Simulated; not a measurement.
Cs3Sb: single-point calculation

- system: Cs3Sb (Fm-3m, 4 atoms in the cell)
- method: DFT PBEsol, scalar-relativistic, plane waves, PAW, no spin polarisation

The structure derives from a Materials Project entry. Figures and captions count atoms from 1; the log counts them from 0 in places.

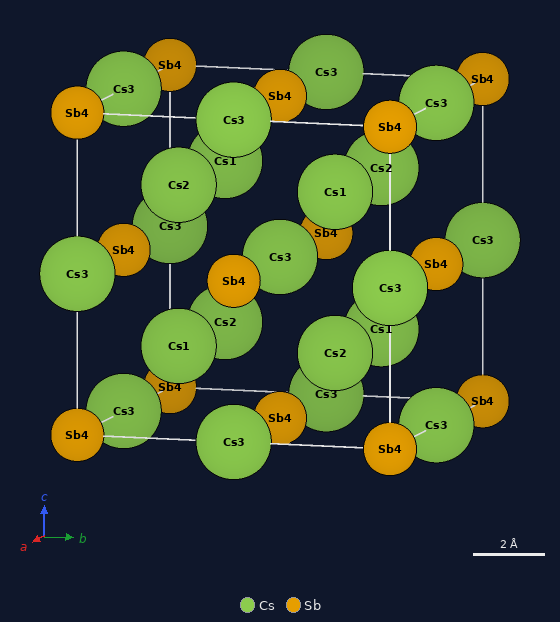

Fig. 1: The input geometry (spheres-only view of the cell 4 times as large as that of the calculation, set on its symmetry axes, seen slightly off an axis; atoms are numbered from 1 in the order of the input).

### Input file
```yaml
crystal:
  lattice:
    - [0.0, 4.6227803162, 4.6227803162]
    - [4.6227803162, 0.0, 4.6227803162]
    - [4.6227803162, 4.6227803162, 0.0]
  atoms:
    - { symbol: Cs, position: [0.75, 0.75, 0.75] }
    - { symbol: Cs, position: [0.25, 0.25, 0.25] }
    - { symbol: Cs, position: [0.5, 0.5, 0.5] }
    - { symbol: Sb, position: [0.0, 0.0, 0.0] }
basis:
  ecutwfc: 420
  fft_grid_basis: typed
kpoints:
  mp_grid: { grid: [6, 6, 6] }
hamiltonian:
  xc: pbesol
  pseudopotentials: { kind: paw }
scf:
  occupations: { method: gaussian, width: 0.05 }
output:
  forces: true
  stress: true
  eigenvalues: true
  bader: true
  write_density: true
  volumetric_format: npy
```

Launched with:
```bash
dft run input.yaml --threads 1 --pin off --max-ram 2560MiB --backend cpu --events-out ev --progress --plain --runs-dir out
```

### Log
```
Engine: dft, aarch64-unknown-linux-gnu
Pseudopotentials: kind: paw
Pseudopotential: Cs, paw, valence charge 9, recommended cutoff 420 eV (normal), Cs.paw
Pseudopotential: Sb, paw, valence charge 15, recommended cutoff 420 eV (normal), Sb.paw
Functional definition: PBEsol
  exchange = pbesol_x
  correlation = pbesol_c
Crystal: 4 atoms, lattice volume = 197.579 Å³
Basis set: ecut = 420 eV, 3839 PW (Γ), exchange–correlation on 90×90×90 points (8 copies of the dense FFT grid, shifted against one another)
Bands: 26, of which v1, the nominal top of the filled ones, is band 21 counted from 1 (20 counted from 0)
Symmetry: 48 space group operations
Space group: Fm-3m (ITA 225), of the structure as read, at distance tolerance 5.8e-5 Å
k-points: 16 of 216
Non-local potential: Cs, projectors of the file, l = 0: 3, l = 1: 2, l = 2: 2, l = 3: 2
Non-local potential: Sb, projectors of the file, l = 0: 2, l = 1: 2, l = 2: 2, l = 3: 2
PAW form: soft (Blöchl's): semilocal exchange-correlation on the pseudo side does not see the compensation charge
PAW frozen core: Cs, regenerated for the run's functional, and the local potential with it (the file was generated under x = pbe(κ = 0.804, μ = 0.2195149727645171), c = pbe(β = 0.06672455060314922))
PAW frozen core: Sb, regenerated for the run's functional, and the local potential with it (the file was generated under x = pbe(κ = 0.804, μ = 0.2195149727645171), c = pbe(β = 0.06672455060314922))
PAW one-centre angular grid: Cs, 194 points (default); XC on 64 Gauss nodes
PAW one-centre angular grid: Sb, 590 points (default); XC on 64 Gauss nodes
Initial density: superposition of atomic densities (neutral atoms: chi_scale 0, normalization atom), corrected by the library's trained network
Initial wavefunctions: pseudopotential atomic-orbital guess
Functional: x = pbesol(κ = 0.804, μ = 0.12345679012345678), c = pbesol(β = 0.046)
SCF iter   1: F=—  HF=-23166.989785 eV  |F-HF|=—  |Δ(HF+E_count)|=         —  Δρ=1.53e-3  dr2=4.95e-3  ethr=1.77e-3  ⟨swp⟩=10.2  Hψ=2211  notcnv=0
preconditioner: auto → Resta (q_TF=auto, 2.108 Å⁻¹)  ε∞=3.0  [insulator: Δε(μ)=0.589 eV  Ē_g=9.632 eV  σ=0.050 eV  W_gap=1.00  n_scr=26 (ndim 8)  ℏωp=13.5 eV  f_vac=0.000  D(μ)=0.00/eV (n_scr^D=0)  ε∞_Penn≈3.0]
SCF iter   2: F=—  HF=-23166.990591 eV  |F-HF|=—  |Δ(HF+E_count)|=   8.06e-4  Δρ=8.04e-4  dr2=1.62e-3  ethr=1.18e-5  ⟨swp⟩=2.4  Hψ=824  notcnv=0  defer=1
SCF iter   3: F=—  HF=-23166.990658 eV  |F-HF|=—  |Δ(HF+E_count)|=   6.73e-5  Δρ=2.10e-4  dr2=2.11e-4  ethr=3.85e-6  ⟨swp⟩=2.1  Hψ=608  notcnv=0
automatic band count: iteration 3 solves 25 bands in place of 26: the levels show a gap, and the empty bands left out lie too high to hold charge; the band table lists the bands solved (type scf.n_extra_bands for more)
SCF iter   4: F=—  HF=-23166.990618 eV  |F-HF|=—  |Δ(HF+E_count)|=   4.04e-5  Δρ=7.58e-5  dr2=1.53e-5  ethr=5.03e-7  ⟨swp⟩=2.1  Hψ=692  notcnv=0
SCF iter   5: F=—  HF=-23166.990665 eV  |F-HF|=—  |Δ(HF+E_count)|=   4.72e-5  Δρ=2.10e-5  dr2=1.48e-6  ethr=3.63e-8  ⟨swp⟩=3.0  Hψ=717  notcnv=0
SCF iter   6: F=-23166.990666 eV  HF=-23166.990666 eV  |F-HF|=6.07e-9  |Δ(HF+E_count)|=   8.55e-7  Δρ=5.40e-6  dr2=9.94e-8  ethr=2.38e-10  ⟨swp⟩=5.8  Hψ=2110  notcnv=0
SCF 1 converged in 6 iterations: F = -23166.990666 eV  dr2 = 9.94e-8
  greatest PAW one-centre occupation: 0.996 electrons in one spin orbital (limit 2), on the Sb atom at site 3 (counted from 0), in its partial waves of l = 2
SCF converged after 6 iterations
Free energy (F): -23166.990666 eV
Harris-Foulkes:  -23166.990666 eV  (|F-HF|=6.07e-9)
Internal energy: -23166.990666 eV  (E = F + TS)
E sigma→0 (E₀):  -23166.990666 eV
Fermi energy:    6.182706 eV
--- Per-component energies (eV) ---
  E_band       = -351.495594
  E_kinetic    = 634.598909
  E_local      = -2745.446107  (includes V_loc(G=0)·N_el)
  E_nonlocal   = 458.227962
  E_hartree    = 1168.901489
  E_xc         = -655.678771
  E_vxc        = -475.388709  (∫ρ·V_xc dr)
  E_paw        = -19451.256448  (= ΣΔE_a)
  E_vpaw       = -561.302619  (= ΣTr[D̂ρ^β])
  E_aug_tail   = -0.000006  (compensation charges beyond the density's cutoff)
  E_ewald      = -2577.102030
  E_core_change = 0.764337  (= ΣΔE_core)
  E_smearing   = -0.000000  (= −TS)
  E_closure    = -0.000000  (closes the sum)
  Σ components = -23166.990666   (vs F -23166.990666, Δ=0.00e0)
--- Forces (eV/Å), atoms counted from 1 ---
  atom   1  Cs     0.00000000     0.00000000    -0.00000000
  atom   2  Cs     0.00000000     0.00000000    -0.00000000
  atom   3  Cs     0.00000000     0.00000000    -0.00000000
  atom   4  Sb    -0.00000000     0.00000000    -0.00000000
  max |Σ_I F_I| component: 9.25e-18 eV/Å
--- Stress (GPa, compression-positive) ---
       -0.711527      -0.000000      -0.000000
        0.000000      -0.711527      -0.000000
        0.000000      -0.000000      -0.711527
  P = ⅓ Tr σ = -0.7115 GPa (-7.115 kbar)
--- Band table (eV; the first three rows and the last of 16) ---
  k-point 0: bands = ["-21.1557", "-21.1557", "-21.1557", "-21.1523", "-21.1523", "-17.5517", "-16.6427", "-16.6038", "-4.4697", "-4.4697", "-4.4697", "-3.6537", "-3.6537", "-3.6537", "-3.2511", "-3.2511", "-3.2511", "-1.3873", "5.4833", "5.4833", "5.4833", "6.4857", "7.0309", "7.0309", "9.0519"]
  k-point 1: bands = ["-21.1557", "-21.1557", "-21.1557", "-21.1523", "-21.1523", "-17.5485", "-16.6428", "-16.6077", "-4.4887", "-4.4887", "-4.4878", "-3.6231", "-3.6231", "-3.5862", "-3.3399", "-3.2617", "-3.2617", "-1.3131", "5.1951", "5.4472", "5.4472", "7.1725", "7.3402", "7.3402", "8.6495"]
  k-point 2: bands = ["-21.1557", "-21.1557", "-21.1557", "-21.1523", "-21.1523", "-17.5418", "-16.6403", "-16.6182", "-4.5233", "-4.5233", "-4.5133", "-3.5631", "-3.5631", "-3.5138", "-3.4393", "-3.2848", "-3.2848", "-1.2035", "5.0708", "5.4194", "5.4194", "8.0392", "8.0653", "8.0653", "8.3151"]
  k-point 15: bands = ["-21.1558", "-21.1557", "-21.1557", "-21.1523", "-21.1523", "-17.5342", "-16.6391", "-16.6285", "-4.6578", "-4.5718", "-4.4384", "-3.7604", "-3.4390", "-3.3645", "-3.3469", "-3.3259", "-3.3043", "-1.1343", "5.1913", "5.5602", "5.7332", "7.4237", "7.5465", "8.2538", "8.5542"]
--- Bader charges: 4 sites ---
  site symbol  charge [e]  shift [e]
     0     Cs      0.5657     0.0000
     1     Cs      0.5657     0.0000
     2     Cs      0.6296     0.0000
     3     Sb     -1.7611     0.0000
  estimated error of the sums over rays = 4.8e-4 e
```

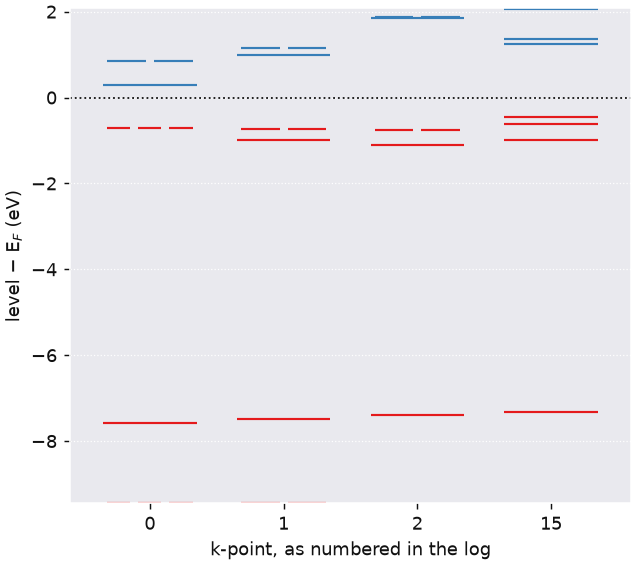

Fig. 2: Kohn–Sham levels near the Fermi level (dotted) at the few k-points that the log prints; levels within 0.02 eV of each other stand side by side. Among these points the highest filled and lowest empty levels are 0.75 eV apart; the gap on the full mesh, 0.61 eV, has an edge at a point that isn't printed.

### Summary

| quantity | value |
| --- | --- |
| outcome | converged |
| space group (tolerance 0.01 Å) | Fm-3m (225) |
| electrons treated | 42 |
| free energy | −23166.9907 eV |
| Fermi energy | 6.183 eV |
| gap on the k-point mesh | 0.61 eV |
| pressure | −0.71 GPa |
| largest force (length of the vector) | under 0.001 eV/Å |
| hardware | 1 thread of Arm Neoverse N1, 98 GiB of memory available, shared host |
| wall time | 37 s |
| peak memory | 0.43 GiB |
